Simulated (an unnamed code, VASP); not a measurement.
# MgBr2: VASP beside the unnamed code

Aim: how closely do two programs agree when they are given the same cell, functional and k mesh?

Method: plane waves, with VASP 6.6.1 beside it; single point at PBEsol, single point at PBE and single point at r2SCAN, in the unnamed code.

## Step 1: Starting point

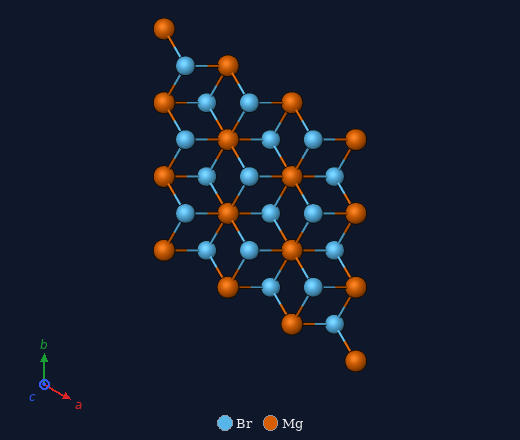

The starting structure, seen from above (bromine blue, magnesium orange). 3×3×1 cells are drawn. Some periodic images of atoms are drawn too.

The cell holds 3 atoms: 2 Br and 1 Mg. Its edges and angles: a = 3.810 Å, b = 3.810 Å, c = 8.130 Å, α = 90.0°, β = 90.0°, γ = 120.0°. It derives from MgBr2. As first built, before any earlier steps moved the atoms: kind sheets cut from a layered crystal; sheets 1. Vacuum lies along c.

## Step 2: unnamed code: single point, PBEsol

The unnamed code runs on its default PAW (the set named soft_2) files.

A single point gives forces, pressure and levels at one fixed geometry, so differences don't come from the geometry; what else differs is listed under the comparison.

input.yaml reads:

```yaml
crystal:
  lattice:
    - [3.81, 0.0, 0.0]
    - [-1.905, 3.299556788, 0.0]
    - [0.0, 0.0, 8.1300000039]
  atoms:
    - { symbol: Br, position: [0.333333333, 0.666666667, 0.6924969251] }
    - { symbol: Br, position: [0.666666667, 0.333333333, 0.3075030749] }
    - { symbol: Mg, position: [0.0, 0.0, 0.5] }
hamiltonian:
  xc: pbesol
  pseudopotentials: { kind: paw }
kpoints:
  mp_grid: { grid: [9, 9, 1] }
scf:
  occupations: { method: gaussian, width: 0.05 }
  n_extra_bands: 4
efield:
  axis: 3
  dipole_correction: true
  ramp_width: 0.04
output:
  forces: true
  eigenvalues: true
```

On the command line:

```
$ dft run input.yaml --threads 2 --pin off --max-ram 4608MiB --backend cpu --events-out ev --progress --plain --runs-dir out
```

Numbers of over 12 decimals in the logs are rounded to 6 here.

Output:

```text
scf.n_extra_bands = 4 over 12 filled bands (N_el = 24.0): the run solves 16 bands
Engine: dft, x86_64-unknown-linux-gnu
Pseudopotentials: kind: paw
Pseudopotential: Br, paw, valence charge 7, recommended cutoff 420 eV (normal), Br.paw
Pseudopotential: Mg, paw, valence charge 10, recommended cutoff 420 eV (normal), Mg.paw
Functional definition: PBEsol
  exchange = pbesol_x
  correlation = pbesol_c
Crystal: 3 atoms, lattice volume = 102.205 Å³
Basis set: ecut = 420 eV, 1983 PW (Γ), exchange–correlation on 54×54×120 points (8 copies of the dense FFT grid, shifted against one another)
Bands: 16, of which v1, the nominal top of the filled ones, is band 12 counted from 1 (11 counted from 0)
Symmetry: 6 space group operations
k-points: 12 of 81 (time reversal used)
Non-local potential: Br, projectors of the file, l = 0: 2, l = 1: 2, l = 2: 2
Non-local potential: Mg, projectors of the file, l = 0: 3, l = 1: 2, l = 2: 1
PAW form: soft (Blöchl's): semilocal exchange-correlation on the pseudo side does not see the compensation charge
PAW frozen core: Br, regenerated for the run's functional, and the local potential with it (the file was generated under x = pbe(κ = 0.804, μ = 0.219515), c = pbe(β = 0.066725))
PAW frozen core: Mg, regenerated for the run's functional, and the local potential with it (the file was generated under x = pbe(κ = 0.804, μ = 0.219515), c = pbe(β = 0.066725))
PAW one-centre angular grid: Br, 110 points (default); XC on 64 Gauss nodes
PAW one-centre angular grid: Mg, 110 points (default); XC on 64 Gauss nodes
Initial density: superposition of atomic densities (neutral atoms: chi_scale 0, normalization atom), corrected by the library's trained network
Initial wavefunctions: pseudopotential atomic-orbital guess
Functional: x = pbesol(κ = 0.804, μ = 0.123457), c = pbesol(β = 0.046)
SCF iter   1: F=—  HF=-7389.485292 eV  |F-HF|=—  |Δ(HF+E_count)|=         —  Δρ=1.86e-3  dr2=4.65e-3  ethr=1.77e-3  p=0.000 e·Å  D=4.69e-14 V/Å  ΔV_dip=-0.00 eV  dr2_dipole=3.46e-10  V_vac-E_F(+/−)=4.69/4.83 eV  ⟨swp⟩=7.8  Hψ=1161  notcnv=0
efield: sawtooth ramp at fractional position 0.9800 (placed from the atoms, in the widest stretch of the axis that holds none; the zero of the levels goes with the place), width 0.0400; the density the first Hamiltonian is built on has a dipole p = 0.000 e·Å; the dipole correction subtracts the counter field D = 4.69e-14 V/Å, which shifts the + side's vacuum level by -0.00 eV against the − side's; the planar-averaged density in the ramp window peaks in size at 2.8e-2 e/Å³
preconditioner: auto → Resta (q_TF=auto, 2.143 Å⁻¹)  ε∞=2.6  [insulator: Δε(μ)=4.383 eV  Ē_g=11.594 eV  σ=0.050 eV  W_gap=1.00  n_scr=22 (ndim 8)  ℏωp=14.7 eV  f_vac=0.247  D(μ)=0.00/eV (n_scr^D=0)  ε∞_Penn≈2.6]
SCF iter   2: F=—  HF=-7389.484151 eV  |F-HF|=—  |Δ(HF+E_count)|=   1.14e-3  Δρ=9.62e-4  dr2=1.16e-3  ethr=1.94e-5  p=-0.000 e·Å  D=-6.79e-6 V/Å  ΔV_dip=0.00 eV  dr2_dipole=5.06e-10  V_vac-E_F(+/−)=4.69/4.83 eV  ⟨swp⟩=2.2  Hψ=399  notcnv=0
SCF iter   3: F=—  HF=-7389.484111 eV  |F-HF|=—  |Δ(HF+E_count)|=   4.07e-5  Δρ=2.21e-4  dr2=3.78e-5  ethr=4.82e-6  p=0.000 e·Å  D=2.01e-5 V/Å  ΔV_dip=-0.00 eV  dr2_dipole=2.72e-9  V_vac-E_F(+/−)=4.70/4.83 eV  ⟨swp⟩=3.0  Hψ=334  notcnv=0
SCF iter   4: F=—  HF=-7389.484118 eV  |F-HF|=—  |Δ(HF+E_count)|=   7.75e-6  Δρ=6.31e-5  dr2=5.92e-6  ethr=1.58e-7  p=-0.000 e·Å  D=-1.25e-5 V/Å  ΔV_dip=0.00 eV  dr2_dipole=1.16e-9  V_vac-E_F(+/−)=4.69/4.83 eV  ⟨swp⟩=2.0  Hψ=286  notcnv=0
SCF iter   5: F=—  HF=-7389.484122 eV  |F-HF|=—  |Δ(HF+E_count)|=   3.19e-6  Δρ=3.06e-5  dr2=1.18e-6  ethr=2.47e-8  p=0.000 e·Å  D=1.53e-5 V/Å  ΔV_dip=-0.00 eV  dr2_dipole=1.61e-9  V_vac-E_F(+/−)=4.69/4.83 eV  ⟨swp⟩=2.4  Hψ=290  notcnv=0
SCF iter   6: F=-7389.484122 eV  HF=-7389.484122 eV  |F-HF|=2.41e-8  |Δ(HF+E_count)|=   7.75e-7  Δρ=7.16e-6  dr2=9.11e-8  ethr=4.17e-10  p=-0.000 e·Å  D=-2.53e-5 V/Å  ΔV_dip=0.00 eV  dr2_dipole=4.38e-9  V_vac-E_F(+/−)=4.69/4.83 eV  ⟨swp⟩=4.6  Hψ=960  notcnv=0
WARN: efield: at this solve's end the planar-averaged density reaches 2.78e-2 e/Å³ inside the ramp window [0.8570, 0.1430] (bound 1e-5 e/Å³); the window's nearer edge stands 1.34 Å from this solve's nearest atom along the axis. Its work functions, free energy, forces, stress, dipole, levels and responses can be off, and this figure does not tell by how much. The cell may have no vacuum along `efield.axis`. A short vacuum, a low `basis.ecutwfc` or `basis.ecutrho_ratio` and negative occupations (`scf.occupations.method`) can put density there. See the manual's quickstart, § The vacuum guard
SCF 1 converged in 6 iterations: F = -7389.484122 eV  dr2 = 9.11e-8
  greatest PAW one-centre occupation: 1.000 electrons in one spin orbital (limit 2), on the Mg atom at site 2 (counted from 0), in its partial waves of l = 0
SCF converged after 6 iterations
Free energy (F): -7389.484122 eV
Harris-Foulkes:  -7389.484122 eV  (|F-HF|=2.41e-8)
Internal energy: -7389.484122 eV  (E = F + TS)
E sigma→0 (E₀):  -7389.484122 eV
Fermi energy:    2.602558 eV
Dipole field:    D = 0.000099 V/Å  (p = 0.000056 e·Å, saw-weighted, corrected)
Work function:   Φ+ = 4.6906 eV (in doubt: plateau slope 3.6e0 eV/Å)   Φ− = 4.8274 eV (in doubt: plateau slope 2.4e0 eV/Å)
Levels:          The Fermi level and band energies are counted from a zero that moves with the ramp; work functions are not
Vacuum region:   at the solve's end the planar-averaged density reaches 2.78e-2 e/Å³ inside the ramp window [0.8570, 0.1430] (bound 1e-5 e/Å³)
--- Per-component energies (eV) ---
  E_band       = -453.359534
  E_kinetic    = 343.201823
  E_local      = -3135.707122  (includes V_loc(G=0)·N_el)
  E_nonlocal   = 237.222356
  E_hartree    = 1199.274052
  E_xc         = -552.207077
  E_vxc        = -245.450439  (∫ρ·V_xc dr)
  E_paw        = -4687.469151  (= ΣΔE_a)
  E_vpaw       = -51.170943  (= ΣTr[D̂ρ^β])
  E_aug_tail   = -0.000007  (compensation charges beyond the density's cutoff)
  E_efield     = 0.000000  (sawtooth field / dipole correction)
  E_vefield    = 0.000000  (∫n·V_field dr)
  E_ewald      = -794.042399
  E_core_change = 0.243403  (= ΣΔE_core)
  E_smearing   = -0.000000  (= −TS)
  E_closure    = -0.000000  (closes the sum)
  Σ components = -7389.484122   (vs F -7389.484122, Δ=0.00e0)
--- Forces (eV/Å), atoms counted from 1 ---
  atom   1  Br     0.00000000     0.00000000    -0.33738735
  atom   2  Br     0.00000000    -0.00000000     0.33725256
  atom   3  Mg     0.00000000    -0.00000000     0.00009138
  max |Σ_I F_I| component: 4.34e-5 eV/Å
--- Band table (eV; the first three rows and the last of 12) ---
  k-point 0: bands = [... 8 lower, 0.1248, 0.1248, 0.4016, 0.4016, 4.8031, 6.3675, 8.3017, 9.3755]
  k-point 1: bands = [... 8 lower, -0.0844, 0.0080, 0.0117, 0.3559, 5.2631, 6.8852, 8.1158, 9.3064]
  k-point 2: bands = [... 8 lower, -0.7277, -0.2434, -0.1035, 0.2195, 6.0633, 7.1206, 8.2317, 8.7763]
  k-point 11: bands = [... 8 lower, -1.9671, -1.4354, -0.4007, -0.4006, 6.4386, 8.2946, 8.2946, 9.7588]
```

It took 1 s on 2 threads of Intel Xeon at 2.60GHz (Ice Lake), shared host; peak memory 0.39 GiB; 1.8 s of CPU time.

## Step 3: VASP: single point, PBEsol

The same cell, functional, mesh and smearing now go to VASP, with its own data sets and cutoff.

Lines of VASP's logs that name or quote its potential files are left out.

INCAR reads:

```
SYSTEM = MgBr2
PREC = Normal
ENCUT = 350
EDIFF = 1E-06
NELM = 120
ISMEAR = 0
SIGMA = 0.05
LREAL = .FALSE.
ALGO = Normal
GGA = PS
NBANDS = 14
LORBIT = 11
LWAVE = .FALSE.
LCHARG = .FALSE.
KPAR = 4
IDIPOL = 3
LDIPOL = .TRUE.
DIPOL = 0.5 0.5 0.5
LVHAR = .TRUE.
LVACPOTAV = .TRUE.
```

POSCAR reads:

```
MgBr2
1.0
    3.8100000000      0.0000000000      0.0000000000
   -1.9050000000      3.2995567880      0.0000000000
    0.0000000000      0.0000000000      8.1300000039
Br Mg
2 1
Direct
    0.3333333330      0.6666666670      0.6924969251
    0.6666666670      0.3333333330      0.3075030749
    0.0000000000      0.0000000000      0.5000000000
```

KPOINTS reads:

```
Automatic mesh
0
Gamma
9 9 1
0 0 0
```

PAW data sets: Br and Mg (PBE family, release 64).

On the command line:

```
$ mpirun -np 4 vasp_std
```

Output:

```text
[banner, memory and clock lines left out]
running    4 mpi-ranks, on    1 nodes
 distrk:  each k-point on    1 cores,    4 groups
 distr:  one band on    1 cores,    1 groups

 POSCAR found type information on POSCAR BrMg
 POSCAR found :  2 types and       3 ions
|                                                                             |
|               ----> ADVICE to this user running VASP <----                  |
|                                                                             |
|     You enforced a specific xc type in the INCAR file but a different       |
|     [... a line on the potential file left out ...]
|     I HOPE YOU KNOW WHAT YOU ARE DOING!                                     |
|                                                                             |

 LDA part: xc-table for (Slater+PW92), standard interpolation
 POSCAR, INCAR and KPOINTS ok, starting setup
 FFT: planning ... GRIDC
 FFT: planning ... GRID_SOFT
 FFT: planning ... GRID
 WAVECAR not read
 entering main loop
       N       E                     dE             d eps       ncg     rms          rms(c)
DAV:   1     0.781005386873E+02    0.78101E+02   -0.49336E+03   336   0.667E+02
DAV:   2    -0.361949505680E+01   -0.81720E+02   -0.76403E+02   516   0.144E+02
DAV:   3    -0.100721595506E+02   -0.64527E+01   -0.64160E+01   420   0.457E+01
DAV:   4    -0.101437420409E+02   -0.71582E-01   -0.71558E-01   414   0.593E+00
DAV:   5    -0.101446098034E+02   -0.86776E-03   -0.86771E-03   450   0.655E-01    0.393E+00
DAV:   6    -0.994810247651E+01    0.19651E+00   -0.21917E-01   342   0.251E+00    0.239E+00
DAV:   7    -0.991443548089E+01    0.33667E-01   -0.12090E-01   396   0.185E+00    0.788E-01
DAV:   8    -0.991271070759E+01    0.17248E-02   -0.74168E-03   408   0.539E-01    0.566E-02
DAV:   9    -0.991270193983E+01    0.87678E-05   -0.43231E-04   450   0.154E-01    0.559E-02
DAV:  10    -0.991270849517E+01   -0.65553E-05   -0.30394E-05   408   0.354E-02    0.291E-02
DAV:  11    -0.991271494348E+01   -0.64483E-05   -0.74050E-06   384   0.191E-02    0.555E-03
DAV:  12    -0.991271574444E+01   -0.80096E-06   -0.20407E-06   410   0.956E-03
|                                                                             |
|           W    W    AA    RRRRR   N    N  II  N    N   GGGG   !!!           |
|           W    W   A  A   R    R  NN   N  II  NN   N  G    G  !!!           |
|           W    W  A    A  R    R  N N  N  II  N N  N  G       !!!           |
|           W WW W  AAAAAA  RRRRR   N  N N  II  N  N N  G  GGG   !            |
|           WW  WW  A    A  R   R   N   NN  II  N   NN  G    G                |
|           W    W  A    A  R    R  N    N  II  N    N   GGGG   !!!           |
|                                                                             |
|     The minimum charge density times volume of the cell along the axis      |
|     of the dipole correction is larger 1E-1, which could mean that your     |
|     workfunction is not accurate as there is no field free region in        |
|     your cell. Please consider either increasing the size of your cell      |
|     along the dipole correction (vacuum dimension) or perhaps               |
|     increasing the precision of your calculation.                           |
|                                                                             |

|                                                                             |
|           W    W    AA    RRRRR   N    N  II  N    N   GGGG   !!!           |
|           W    W   A  A   R    R  NN   N  II  NN   N  G    G  !!!           |
|           W    W  A    A  R    R  N N  N  II  N N  N  G       !!!           |
|           W WW W  AAAAAA  RRRRR   N  N N  II  N  N N  G  GGG   !            |
|           WW  WW  A    A  R   R   N   NN  II  N   NN  G    G                |
|           W    W  A    A  R    R  N    N  II  N    N   GGGG   !!!           |
|                                                                             |
|     Did not find any points to average over, which means that no vacuum     |
|     field-free region was found. Please increase the size of  your cell     |
|     in the dimension of the dipole correction to obtain accurate            |
|     workfunction values.                                                    |
|                                                                             |

   1 F= -.99127157E+01 E0= -.99127157E+01  d E =-.100365E-13
|                                                                             |
|           W    W    AA    RRRRR   N    N  II  N    N   GGGG   !!!           |
|           W    W   A  A   R    R  NN   N  II  NN   N  G    G  !!!           |
|           W    W  A    A  R    R  N N  N  II  N N  N  G       !!!           |
|           W WW W  AAAAAA  RRRRR   N  N N  II  N  N N  G  GGG   !            |
|           WW  WW  A    A  R   R   N   NN  II  N   NN  G    G                |
|           W    W  A    A  R    R  N    N  II  N    N   GGGG   !!!           |
|                                                                             |
|     The minimum charge density times volume of the cell along the axis      |
|     of the dipole correction is larger 1E-1, which could mean that your     |
|     workfunction is not accurate as there is no field free region in        |
|     your cell. Please consider either increasing the size of your cell      |
|     along the dipole correction (vacuum dimension) or perhaps               |
|     increasing the precision of your calculation.                           |
|                                                                             |

|                                                                             |
|           W    W    AA    RRRRR   N    N  II  N    N   GGGG   !!!           |
|           W    W   A  A   R    R  NN   N  II  NN   N  G    G  !!!           |
|           W    W  A    A  R    R  N N  N  II  N N  N  G       !!!           |
|           W WW W  AAAAAA  RRRRR   N  N N  II  N  N N  G  GGG   !            |
|           WW  WW  A    A  R   R   N   NN  II  N   NN  G    G                |
|           W    W  A    A  R    R  N    N  II  N    N   GGGG   !!!           |
|                                                                             |
|     Did not find any points to average over, which means that no vacuum     |
|     field-free region was found. Please increase the size of  your cell     |
|     in the dimension of the dipole correction to obtain accurate            |
|     workfunction values.                                                    |
|                                                                             |
```

From OUTCAR (step 3):

```text
ion  position               nearest neighbor table
   1  0.333  0.667  0.692-   3 2.70   3 2.70   3 2.70
   2  0.667  0.333  0.308-   3 2.70   3 2.70   3 2.70
   3  0.000  0.000  0.500-   1 2.70   2 2.70   1 2.70   2 2.70   2 2.70   1 2.70

  LATTYP: Found a hexagonal cell.
 ALAT       =     3.8100000000
 C/A-ratio  =     2.1338582687

 Subroutine GETGRP returns: Found 12 space group operations
 (whereof 12 operations were pure point group operations)

The static configuration has the point symmetry D_3d.

 Found     12 irreducible k-points:

   k-points           NKPTS =     12   k-points in BZ     NKDIM =     12   number of bands    NBANDS=     14

   dimension x,y,z NGX =    18 NGY =   18 NGZ =   40
   dimension x,y,z NGXF=    36 NGYF=   36 NGZF=   80

   ENCUT  =  350.0 eV  25.72 Ry    5.07 a.u.   5.81  5.81 12.40*2*pi/ulx,y,z

   NELECT =      16.0000    total number of electrons

 k-points in reciprocal lattice and weights: Automatic mesh
   0.00000000  0.00000000  0.00000000       0.012
   0.11111111  0.00000000  0.00000000       0.074
   0.22222222  0.00000000  0.00000000       0.074
   0.33333333  0.00000000  0.00000000       0.074
   0.44444444  0.00000000  0.00000000       0.074
   0.11111111  0.11111111  0.00000000       0.074
   0.22222222  0.11111111  0.00000000       0.148
   0.33333333  0.11111111  0.00000000       0.148
   0.44444444  0.11111111  0.00000000       0.074
   0.22222222  0.22222222  0.00000000       0.074
   0.33333333  0.22222222  0.00000000       0.148
   0.33333333  0.33333333  0.00000000       0.025

 dipolmoment           0.000000      0.000000     -0.000000 electrons x Angstroem

 average (electrostatic) potential at core
       1 -65.3357       2 -65.3357       3 -41.3613

 E-fermi :  -1.2756

 k-point     1 :       0.0000    0.0000    0.0000
  band No.  band energies     occupation
    ...
      4      -2.1268      2.00000
      5      -1.8028      2.00000
      6      -1.8027      2.00000
      7      -1.5254      2.00000
      8      -1.5254      2.00000
      9       2.8711      0.00000
     10       4.4331      0.00000
     11       6.3677      0.00000
     12       7.4313      0.00000
     13       7.4313      0.00000
    ...

 k-point     2 :       0.1111    0.0000    0.0000
  band No.  band energies     occupation
    ...
      4      -2.3619      2.00000
      5      -2.0122      2.00000
      6      -1.9199      2.00000
      7      -1.9160      2.00000
      8      -1.5711      2.00000
      9       3.3315      0.00000
     10       4.9508      0.00000
     11       6.1805      0.00000
     12       7.3671      0.00000
     13       7.6351      0.00000
    ...

 k-point     3 :       0.2222    0.0000    0.0000
  band No.  band energies     occupation
    ...
      4      -3.2233      2.00000
      5      -2.6563      2.00000
      6      -2.1721      2.00000
      7      -2.0312      2.00000
      8      -1.7077      2.00000
      9       4.1314      0.00000
     10       5.1846      0.00000
     11       6.2977      0.00000
     12       6.8392      0.00000
     13       7.5914      0.00000
    ...

  Total       -0.4041809     -0.4041809     -1.1163773      0.0000000      0.0000000     -0.0000000
  in kB       -6.3360008     -6.3360008    -17.5005001      0.0000000      0.0000000     -0.0000000
  external PRESSURE =     -10.0575006 kB  Pullay stress =       0.0000000 kB

  energy-cutoff  :      350.00
  volume of cell :      102.20
      direct lattice vectors                 reciprocal lattice vectors
     3.810000000  0.000000000  0.000000000     0.262467192  0.151535504  0.000000000
    -1.905000000  3.299556788  0.000000000     0.000000000  0.303071007  0.000000000
     0.000000000  0.000000000  8.130000004     0.000000000  0.000000000  0.123001230

 POSITION                                       TOTAL-FORCE (eV/Angst)
 -----------------------------------------------------------------------------------
     -0.00000      2.19970      5.63000         0.000000      0.000000     -0.347049
      1.90500      1.09985      2.50000        -0.000000     -0.000000      0.347049
      0.00000      0.00000      4.06500         0.000000      0.000000      0.000000
 -----------------------------------------------------------------------------------
    total drift:                               -0.000000      0.000000     -0.000000

  FREE ENERGIE OF THE ION-ELECTRON SYSTEM (eV)
  ---------------------------------------------------
  free  energy   TOTEN  =        -9.9127157444 eV

  energy  without entropy=       -9.9127157444  energy(sigma->0) =       -9.91271574

 total charge
# of ion       s       p       d       tot
------------------------------------------
    1        1.602   3.262   0.011   4.874
    2        1.602   3.262   0.011   4.874
    3        0.132   0.116   0.034   0.281
--------------------------------------------------
tot          3.335   6.640   0.056  10.030

[... 3 further parts left out ...]
```

(Part 1 of 2 ends here.)

[Lines on the potential files, build, host, timing and source positions are cut from VASP's logs without a mark.]

[Logs are printed without paths, hosts, clocks, repeated set-up lines and the standing remarks that a program may print on its own settings, such as how far it seeks lower states.]

[Hosts, paths, dates, database ids (printed as entryN), source tags and the programs' standing remarks are cut or masked in the printed files.]
